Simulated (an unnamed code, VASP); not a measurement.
# InSbN2: VASP beside the unnamed code

One calculation is typed for both programs; each brings its own data sets and cutoff. How far apart do they land? The cell is invented: As first built, before any earlier steps moved the atoms: it takes the InGaN2 structure with some of its atoms replaced by other elements, volume scaled by an estimate. It may not be a known or stable phase. The cell is a member of a volume series, scaled by 0.94 from a relaxed one, so a pressure remains.

Main program and level: unnamed code; plane waves, with VASP 6.6.1 beside it; single point at LDA.

## Step 1: Set-up

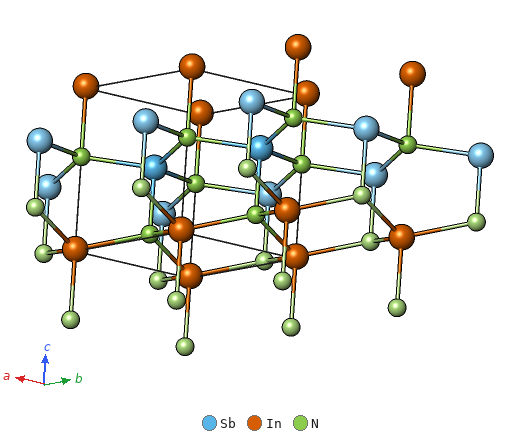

The starting structure, seen from a free direction (antimony blue, indium orange, nitrogen green). 1×2×1 cells are drawn. Some periodic images of atoms are drawn too.

As a file:

```
Sb In N
1.0
     3.71484    0.00000    0.00000
    -1.85742    3.21715    0.00000
     0.00000    0.00000    5.08549
Sb In N
1 1 2
Direct
  0.66667 0.33333 0.52802
  0.00000 0.00000 0.01325
  0.66667 0.33333 0.12056
  0.00000 0.00000 0.57977
```

## Step 2: VASP: single point, LDA

With cell and atoms fixed, the geometry can't cause a difference; cores, projectors, grids and the points listed under the comparison can.

Lines of VASP's logs that name or quote its potential files are left out.

File INCAR:

```
SYSTEM = InSbN2
PREC = Accurate
ENCUT = 520
EDIFF = 1E-06
NELM = 100
ISMEAR = 0
SIGMA = 0.05
LREAL = .FALSE.
ALGO = Normal
GGA = CA
NBANDS = 20
LORBIT = 11
LWAVE = .FALSE.
LCHARG = .FALSE.
KPAR = 2
ISIF = 2
```

File POSCAR:

```
InSbN2
1.0
    3.7148418311      0.0000000000      0.0000000000
   -1.8574209156      3.2171464081      0.0000000000
    0.0000000000      0.0000000000      5.0854863776
Sb In N
1 1 2
Direct
    0.6666666700      0.3333333300      0.5280245363
    0.0000000000      0.0000000000      0.0132476140
    0.6666666700      0.3333333300      0.1205562738
    0.0000000000      0.0000000000      0.5797705760
```

File KPOINTS:

```
Automatic mesh
0
Gamma
6 6 4
0 0 0
```

PAW data sets: Sb, In_d and N (LDA family, release 64).

On the command line:

```
$ mpirun -np 2 vasp_std
```

Numbers of over 12 decimals in the logs are rounded to 6 here.

The program printed:

```text
[banner, memory and clock lines left out]
running    2 mpi-ranks, on    1 nodes
 distrk:  each k-point on    1 cores,    2 groups
 distr:  one band on    1 cores,    1 groups

 POSCAR found type information on POSCAR SbInN
 POSCAR found :  3 types and       4 ions
 LDA part: xc-table for (Slater(with rela. corr.)+CA(PZ))
 , standard interpolation
 POSCAR, INCAR and KPOINTS ok, starting setup
 FFT: planning ... GRIDC
 FFT: planning ... GRID_SOFT
 FFT: planning ... GRID
 WAVECAR not read
 entering main loop
       N       E                     dE             d eps       ncg     rms          rms(c)
DAV:   1     0.245813153788E+03    0.24581E+03   -0.12729E+04   964   0.158E+03
DAV:   2     0.205655768668E+01   -0.24376E+03   -0.23382E+03  1048   0.390E+02
DAV:   3    -0.272531452149E+02   -0.29310E+02   -0.28282E+02  1220   0.130E+02
DAV:   4    -0.286324548473E+02   -0.13793E+01   -0.13572E+01  1148   0.286E+01
DAV:   5    -0.286809765207E+02   -0.48522E-01   -0.48485E-01  1356   0.554E+00    0.135E+01
DAV:   6    -0.246070190313E+02    0.40740E+01   -0.22714E+01  1436   0.497E+01    0.914E+00
DAV:   7    -0.245014896482E+02    0.10553E+00   -0.17325E+00  1076   0.118E+01    0.308E+00
DAV:   8    -0.244594093528E+02    0.42080E-01   -0.27960E-01  1268   0.396E+00    0.984E-01
DAV:   9    -0.244427921541E+02    0.16617E-01   -0.38104E-02  1472   0.246E+00    0.367E-01
DAV:  10    -0.244418108926E+02    0.98126E-03   -0.40089E-03  1220   0.545E-01    0.175E-01
DAV:  11    -0.244417728369E+02    0.38056E-04   -0.24975E-03  1284   0.420E-01    0.912E-02
DAV:  12    -0.244416807582E+02    0.92079E-04   -0.37941E-04  1308   0.217E-01    0.400E-02
DAV:  13    -0.244416822875E+02   -0.15293E-05   -0.42596E-05  1096   0.460E-02    0.885E-03
DAV:  14    -0.244416820803E+02    0.20717E-06   -0.70415E-06  1276   0.227E-02
   1 F= -.24441682E+02 E0= -.24441230E+02  d E =-.903414E-03
```

From OUTCAR (step 2):

```text
ion  position               nearest neighbor table
   1  0.667  0.333  0.528-   3 2.07   4 2.16   4 2.16   4 2.16   2 3.27   2 3.27   2 3.27   2 3.38
                             2 3.38   2 3.38
   2  0.000  0.000  0.013-   4 2.20   3 2.21   3 2.21   3 2.21   4 2.88   1 3.27   1 3.27   1 3.27
                             1 3.38   1 3.38   1 3.38
   3  0.667  0.333  0.121-   1 2.07   2 2.21   2 2.21   2 2.21
   4  0.000  0.000  0.580-   1 2.16   1 2.16   1 2.16   2 2.20   2 2.88

  LATTYP: Found a hexagonal cell.
 ALAT       =     3.7148418311
 C/A-ratio  =     1.3689644429

 Subroutine GETGRP returns: Found  6 space group operations
 (whereof  6 operations were pure point group operations)

The static configuration has the point symmetry C_3v.

 Found     24 irreducible k-points:

   k-points           NKPTS =     24   k-points in BZ     NKDIM =     24   number of bands    NBANDS=     20

   dimension x,y,z NGX =    28 NGY =   28 NGZ =   40
   dimension x,y,z NGXF=    56 NGYF=   56 NGZF=   80

   ENCUT  =  520.0 eV  38.22 Ry    6.18 a.u.   6.91  6.91  9.46*2*pi/ulx,y,z

   NELECT =      28.0000    total number of electrons

 k-points in reciprocal lattice and weights: Automatic mesh
   0.00000000  0.00000000  0.00000000       0.007
   0.16666667  0.00000000  0.00000000       0.042
   0.33333333  0.00000000  0.00000000       0.042
   0.50000000  0.00000000  0.00000000       0.021
   0.16666667  0.16666667  0.00000000       0.042
   0.33333333  0.16666667  0.00000000       0.083
   0.33333333  0.33333333  0.00000000       0.014
   0.00000000  0.00000000  0.25000000       0.014
   0.16666667  0.00000000  0.25000000       0.042
[...]
0.33333333  0.16666667  0.50000000       0.083
   0.33333333  0.33333333  0.50000000       0.014

 average (electrostatic) potential at core
       1 -85.1049       2 -92.2076       3 -60.1518       4 -60.0124

 E-fermi :   9.2078

 k-point     1 :       0.0000    0.0000    0.0000
  band No.  band energies     occupation
    ...
     11       4.3680      2.00000
     12       6.2488      2.00000
     13       6.3715      2.00000
     14       6.3715      2.00000
     15       7.9186      2.00000
     16      12.0752      0.00000
     17      12.0752      0.00000
     18      14.1320      0.00000
     19      15.8072      0.00000
     20      15.8072      0.00000

 k-point     2 :       0.1667    0.0000    0.0000
  band No.  band energies     occupation
    ...
     11       4.5471      2.00000
     12       6.0379      2.00000
     13       6.1906      2.00000
     14       6.9188      2.00000
     15       9.0374      2.00000
     16      11.3994      0.00000
     17      12.8638      0.00000
     18      13.8914      0.00000
     19      14.7263      0.00000
     20      16.0889      0.00000

 k-point     3 :       0.3333    0.0000    0.0000
  band No.  band energies     occupation
    ...
     10       3.0647      2.00000
     11       3.2366      2.00000
     12       5.3118      2.00000
     13       5.7892      2.00000
     14       7.6687      2.00000
     15      10.1074      0.00000
     16      11.7771      0.00000
     17      12.9045      0.00000
     18      14.2090      0.00000
     19      14.4825      0.00000
    ...

  Total        3.2957737      3.2957716      3.3880266     -0.0000000      0.0000000     -0.0000000
  in kB       86.8809007     86.8808473     89.3128090     -0.0000000      0.0000000     -0.0000000
  external PRESSURE =      87.6915190 kB  Pullay stress =       0.0000000 kB

  energy-cutoff  :      520.00
  volume of cell :       60.78
      direct lattice vectors                 reciprocal lattice vectors
     3.714841831  0.000000000  0.000000000     0.269190465  0.155417235  0.000000000
    -1.857420916  3.217146408  0.000000000     0.000000000  0.310834470  0.000000000
     0.000000000  0.000000000  5.085486378     0.000000000  0.000000000  0.196638026

 POSITION                                       TOTAL-FORCE (eV/Angst)
 -----------------------------------------------------------------------------------
      1.85742      1.07238      2.68526         0.000000      0.000000      0.363175
      0.00000      0.00000      0.06737        -0.000000      0.000000      0.044830
      1.85742      1.07238      0.61309         0.000000      0.000000     -0.201998
      0.00000      0.00000      2.94842        -0.000000      0.000000     -0.206008
 -----------------------------------------------------------------------------------
    total drift:                               -0.000013      0.000026      0.000566

  FREE ENERGIE OF THE ION-ELECTRON SYSTEM (eV)
  ---------------------------------------------------
  free  energy   TOTEN  =       -24.4416820803 eV

  energy  without entropy=      -24.4407786660  energy(sigma->0) =      -24.44123037

 total charge
# of ion       s       p       d       tot
------------------------------------------
    1        1.239   1.088   0.132   2.459
    2        0.780   0.709   9.975  11.464
    3        1.254   2.360   0.000   3.614
    4        1.337   2.308   0.000   3.645
--------------------------------------------------
tot          4.611   6.464  10.108  21.183

[... 3 further parts left out ...]
```

The run ends at a pressure of 8.77 GPa, with forces up to 0.36 eV/Å.

## Step 3: unnamed code: single point, LDA

The unnamed code runs on its default PAW (the set named soft_2) files.

The same cell, functional (in two slightly different forms), mesh and smearing now go to the unnamed code, which takes its cutoff from its data sets.

File input.yaml:

```yaml
crystal:
  lattice:
    - [3.7148418311, 0.0, 0.0]
    - [-1.8574209156, 3.2171464081, 0.0]
    - [0.0, 0.0, 5.0854863776]
  atoms:
    - { symbol: Sb, position: [0.66666667, 0.33333333, 0.5280245363] }
    - { symbol: In, position: [0.0, 0.0, 0.013247614] }
    - { symbol: "N", position: [0.66666667, 0.33333333, 0.1205562738] }
    - { symbol: "N", position: [0.0, 0.0, 0.579770576] }
hamiltonian:
  xc: lda
  pseudopotentials: { kind: paw }
kpoints:
  mp_grid: { grid: [6, 6, 4] }
scf:
  occupations: { method: gaussian, width: 0.05 }
  n_extra_bands: 5
output:
  forces: true
  stress: true
  eigenvalues: true
  write_density: true
  write_potential: true
  elf: true
  volumetric_format: npy
```

On the command line:

```
$ dft run input.yaml --threads 2 --pin off --max-ram 4608MiB --backend cpu --events-out ev --progress --plain --runs-dir out
```

The program printed:

```text
scf.n_extra_bands = 5 over 19 filled bands (N_el = 38.0): the run solves 24 bands
Engine: dft, x86_64-unknown-linux-gnu
Pseudopotentials: kind: paw
Pseudopotential: Sb, paw, valence charge 15, recommended cutoff 420 eV (normal), Sb.paw
Pseudopotential: In, paw, valence charge 13, recommended cutoff 420 eV (normal), In.paw
Pseudopotential: N, paw, valence charge 5, recommended cutoff 420 eV (normal), N.paw
Functional definition: SPW92
  exchange = slater_x
  correlation = pw_c
Crystal: 4 atoms, lattice volume = 60.778 Å³
Basis set: ecut = 420 eV, 1205 PW (Γ)
Bands: 24, of which v1, the nominal top of the filled ones, is band 19 counted from 1 (18 counted from 0)
Symmetry: 6 space group operations
Space group: P3m1 (ITA 156), of the structure as read, at distance tolerance 3.9e-5 Å
k-points: 24 of 144 (time reversal used)
Non-local potential: Sb, projectors of the file, l = 0: 2, l = 1: 2, l = 2: 2, l = 3: 2
Non-local potential: In, projectors of the file, l = 0: 2, l = 1: 2, l = 2: 2, l = 3: 2
Non-local potential: N, projectors of the file, l = 0: 2, l = 1: 2, l = 2: 1
PAW form: soft (Blöchl's): semilocal exchange-correlation on the pseudo side does not see the compensation charge
PAW frozen core: Sb, regenerated for the run's functional, and the local potential with it (the file was generated under x = pbe(κ = 0.804, μ = 0.219515), c = pbe(β = 0.066725))
PAW frozen core: In, regenerated for the run's functional, and the local potential with it (the file was generated under x = pbe(κ = 0.804, μ = 0.219515), c = pbe(β = 0.066725))
PAW frozen core: N, regenerated for the run's functional, and the local potential with it (the file was generated under x = pbe(κ = 0.804, μ = 0.219515), c = pbe(β = 0.066725))
PAW one-centre angular grid: Sb, 590 points (default); XC on 64 Gauss nodes
PAW one-centre angular grid: In, 590 points (default); XC on 64 Gauss nodes
PAW one-centre angular grid: N, 110 points (default); XC on 64 Gauss nodes
Initial density: superposition of atomic densities (neutral atoms: chi_scale 0, normalization atom), corrected by the library's trained network
Initial wavefunctions: pseudopotential atomic-orbital guess
Functional: x = slater, c = lda
SCF iter   1: F=—  HF=-12538.888032 eV  |F-HF|=—  |Δ(HF+E_count)|=         —  Δρ=1.59e-2  dr2=1.59e-1  ethr=1.77e-3  ⟨swp⟩=6.2  Hψ=2796  notcnv=0
preconditioner: auto → Resta (q_TF=auto, 2.523 Å⁻¹)  ε∞=4.5  [insulator: Δε(μ)=0.335 eV  Ē_g=13.537 eV  σ=0.050 eV  W_gap=0.91  n_scr=22 (ndim 8)  ℏωp=25.2 eV  f_vac=0.003  D(μ)=0.78/eV (n_scr^D=2)  ε∞_Penn≈4.5]
SCF iter   2: F=—  HF=-12538.855296 eV  |F-HF|=—  |Δ(HF+E_count)|=   3.27e-2  Δρ=7.17e-3  dr2=3.39e-2  ethr=4.19e-4  ⟨swp⟩=2.0  Hψ=854  notcnv=0  defer=23
SCF iter   3: F=—  HF=-12538.846561 eV  |F-HF|=—  |Δ(HF+E_count)|=   8.73e-3  Δρ=1.12e-3  dr2=9.32e-4  ethr=8.91e-5  ⟨swp⟩=2.0  Hψ=794  notcnv=0  defer=23
SCF iter   4: F=—  HF=-12538.846245 eV  |F-HF|=—  |Δ(HF+E_count)|=   3.17e-4  Δρ=2.14e-4  dr2=3.87e-5  ethr=2.45e-6  ⟨swp⟩=2.0  Hψ=809  notcnv=0  defer=23
SCF iter   5: F=—  HF=-12538.846237 eV  |F-HF|=—  |Δ(HF+E_count)|=   7.99e-6  Δρ=5.76e-5  dr2=4.50e-6  ethr=1.02e-7  ⟨swp⟩=2.0  Hψ=894  notcnv=0  defer=23
SCF iter   6: F=—  HF=-12538.846235 eV  |F-HF|=—  |Δ(HF+E_count)|=   1.17e-6  Δρ=1.62e-5  dr2=3.77e-7  ethr=1.18e-8  ⟨swp⟩=2.2  Hψ=729  notcnv=0  defer=23
SCF iter   7: F=-12538.846235 eV  HF=-12538.846235 eV  |F-HF|=4.07e-9  |Δ(HF+E_count)|=   7.45e-8  Δρ=3.97e-6  dr2=1.23e-8  ethr=2.63e-10  ⟨swp⟩=13.0  Hψ=4306  notcnv=0
SCF 1 converged in 7 iterations: F = -12538.846235 eV  dr2 = 1.23e-8
  greatest PAW one-centre occupation: 0.999 electrons in one spin orbital (limit 2), on the Sb atom at site 0 (counted from 0), in its partial waves of l = 2
SCF converged after 7 iterations
Free energy (F): -12538.846235 eV
Harris-Foulkes:  -12538.846235 eV  (|F-HF|=4.07e-9)
Internal energy: -12538.845332 eV  (E = F + TS)
E sigma→0 (E₀):  -12538.845784 eV
Entropy (-TS):   -0.000903 eV (-0.226 meV/atom)
Fermi energy:    12.314146 eV
--- Per-component energies (eV) ---
  E_band       = -116.716196
  E_kinetic    = 715.078365
  E_local      = -2867.008228  (includes V_loc(G=0)·N_el)
  E_nonlocal   = 835.727968
  E_hartree    = 1197.137017
  E_xc         = -471.075537
  E_vxc        = -351.536811  (∫ρ·V_xc dr)
  E_paw        = -8680.891321  (= ΣΔE_a)
  E_vpaw       = -843.254422  (= ΣTr[D̂ρ^β])
  E_aug_tail   = 0.000189  (compensation charges beyond the density's cutoff)
  E_ewald      = -3268.817233
  E_core_change = 1.003448  (= ΣΔE_core)
  E_smearing   = -0.000903  (= −TS)
  E_closure    = -0.000000  (closes the sum)
  Σ components = -12538.846235   (vs F -12538.846235, Δ=0.00e0)
--- Forces (eV/Å), atoms counted from 1 ---
  atom   1  Sb     0.00000000     0.00000000     0.24404122
  atom   2  In     0.00000000     0.00000000     0.05382086
  atom   3  N      0.00000000     0.00000000    -0.10698793
  atom   4  N     -0.00000000     0.00000000    -0.19088477
  max |Σ_I F_I| component: 1.06e-5 eV/Å
--- Stress (GPa, compression-positive) ---
        8.227389       0.000000      -0.000000
        0.000000       8.227389       0.000000
       -0.000000       0.000000       8.168769
  P = ⅓ Tr σ = 8.2078 GPa (82.078 kbar)
--- Band table (eV; the first three rows and the last of 24) ---
  k-point 0: bands = [... 15 lower, 7.5083, 9.3947, 9.5100, 9.5100, 11.0288, 15.2192, 15.2192, 17.2912, ... 1 higher]
  k-point 1: bands = [... 15 lower, 7.6482, 9.3795, 9.3795, 9.6126, 11.8777, 15.1306, 15.1306, 16.4729, ... 1 higher]
  k-point 2: bands = [... 15 lower, 7.8176, 9.2169, 9.2169, 10.0994, 12.8013, 15.0670, 15.0670, 15.3091, ... 1 higher]
  k-point 23: bands = [... 15 lower, 6.6700, 8.5454, 9.5372, 13.2929, 14.2497, 14.3631, 15.4546, 16.1617, ... 1 higher]
```

The job ended after 3.8 s (2 threads of AMD EPYC 7R43, shared host; peak memory 0.41 GiB; 6.7 s of CPU time).

The run ends at a pressure of 8.21 GPa, with forces up to 0.24 eV/Å.

## Step 4: Side by side

Known differences besides the PAW data sets themselves: the two LDA forms differ slightly; the data sets hold 38 valence electrons in the unnamed code (default PAW (the set named soft_2) files) and 28 in VASP; the cutoff is 420 eV in the unnamed code and 520 eV in VASP; the unnamed code makes its cores anew for this functional, VASP keeps those of its LDA data sets. Total energies have different zeros and are not compared.

Both answers:

```tsv
quantity	unnamed code	VASP	difference
pressure (GPa)	8.21	8.77	-0.56
```

Forces (eV/Å; atoms numbered as in POSCAR):

```tsv
atom	unnamed code x, y, z	VASP x, y, z
Sb1	0.000, 0.000, 0.244	0.000, 0.000, 0.363
In2	0.000, 0.000, 0.054	0.000, 0.000, 0.045
N3	0.000, 0.000, -0.107	0.000, 0.000, -0.202
N4	0.000, 0.000, -0.191	0.000, 0.000, -0.206
```

The forces differ by 44 meV/Å r.m.s., which is 32.9 % of the r.m.s. force of 0.13 eV/Å (both taken over all components). The unnamed code's pressure holds a Pulay correction of 0.47 GPa; VASP's holds none.

## Step 5: What moves the difference

The difference is large enough to ask for its cause, so further runs change the set-up of one program at a time, as the table lists.

```tsv
run	r.m.s. force difference (meV/Å)
as above	44
cores kept as stored, as VASP does, whose cores stay as stored	44
The unnamed code's larger PAW set (cutoff 900 eV)	42
norm-conserving potentials (cutoff 1143 eV)	21
```

Wall times of the further runs, in the table's order: the unnamed code 3.2 s, the unnamed code 14 s and the unnamed code 8.8 s, on 2 threads of AMD EPYC 7R43 (Zen 3), shared host.

## Step 6: VASP: single point, LDA

With cell and atoms fixed, the geometry can't cause a difference; cores, projectors, grids and the points listed under the comparison can. The cell compared in this pair holds 63.36 Å³, against 60.78 Å³ for the pair before.

INCAR is that of step 2.

File POSCAR:

```
InSbN2
1.0
    3.7668043908      0.0000000000      0.0000000000
   -1.8834021955      3.2621472910      0.0000000000
    0.0000000000      0.0000000000      5.1566212742
Sb In N
1 1 2
Direct
    0.6666666700      0.3333333300      0.5280245363
    0.0000000000      0.0000000000      0.0132476140
    0.6666666700      0.3333333300      0.1205562738
    0.0000000000      0.0000000000      0.5797705760
```

KPOINTS is that of step 2.

On the command line:

```
$ mpirun -np 2 vasp_std
```

The program printed:

```text
[... set-up lines as in an earlier step ...]
 entering main loop
       N       E                     dE             d eps       ncg     rms          rms(c)
DAV:   1     0.245966705117E+03    0.24597E+03   -0.12894E+04   960   0.157E+03
DAV:   2     0.135831018320E+01   -0.24461E+03   -0.23462E+03  1076   0.385E+02
DAV:   3    -0.272160535045E+02   -0.28574E+02   -0.27538E+02  1188   0.126E+02
DAV:   4    -0.286043308592E+02   -0.13883E+01   -0.13696E+01  1136   0.286E+01
[...]
DAV:  13    -0.245334316408E+02    0.17403E-04   -0.74389E-05  1268   0.819E-02    0.135E-02
DAV:  14    -0.245334296542E+02    0.19866E-05   -0.27200E-05  1320   0.421E-02    0.867E-03
DAV:  15    -0.245334295128E+02    0.14142E-06   -0.13260E-06   744   0.110E-02
   1 F= -.24533430E+02 E0= -.24532978E+02  d E =-.903409E-03
```

OUTCAR, selected parts (step 6):

```text
  Total        1.0293878      1.0293871      1.0468115     -0.0000000      0.0000000     -0.0000000
  in kB       26.0284143     26.0283983     26.4689790     -0.0000000      0.0000000     -0.0000000
  external PRESSURE =      26.1752639 kB  Pullay stress =       0.0000000 kB

 POSITION                                       TOTAL-FORCE (eV/Angst)
 -----------------------------------------------------------------------------------
      1.88340      1.08738      2.72282        -0.000000     -0.000000      0.111548
      0.00000      0.00000      0.06831         0.000000      0.000000      0.015920
      1.88340      1.08738      0.62166        -0.000000     -0.000000     -0.067040
      0.00000      0.00000      2.98966         0.000000     -0.000000     -0.060428
 -----------------------------------------------------------------------------------
    total drift:                               -0.000014      0.000025      0.000653

  FREE ENERGIE OF THE ION-ELECTRON SYSTEM (eV)
  ---------------------------------------------------
  free  energy   TOTEN  =       -24.5334295128 eV

  energy  without entropy=      -24.5325261039  energy(sigma->0) =      -24.53297781

[... 1 part as in an earlier step ...]

[... 2 further parts left out ...]
[key lines of the parts left out:]
E-fermi :   8.5466
```

The run ends at a pressure of 2.62 GPa, with forces up to 0.11 eV/Å.

(Part 1 of 2 ends here.)

[Lines on the potential files, build, host, timing and source positions are cut from VASP's logs without a mark.]

[Logs are printed without paths, hosts, clocks, repeated set-up lines and the standing remarks that a program may print on its own settings, such as how far it seeks lower states.]

[Hosts, paths, dates, database ids (printed as entryN), source tags and the programs' standing remarks are cut or masked in the printed files.]
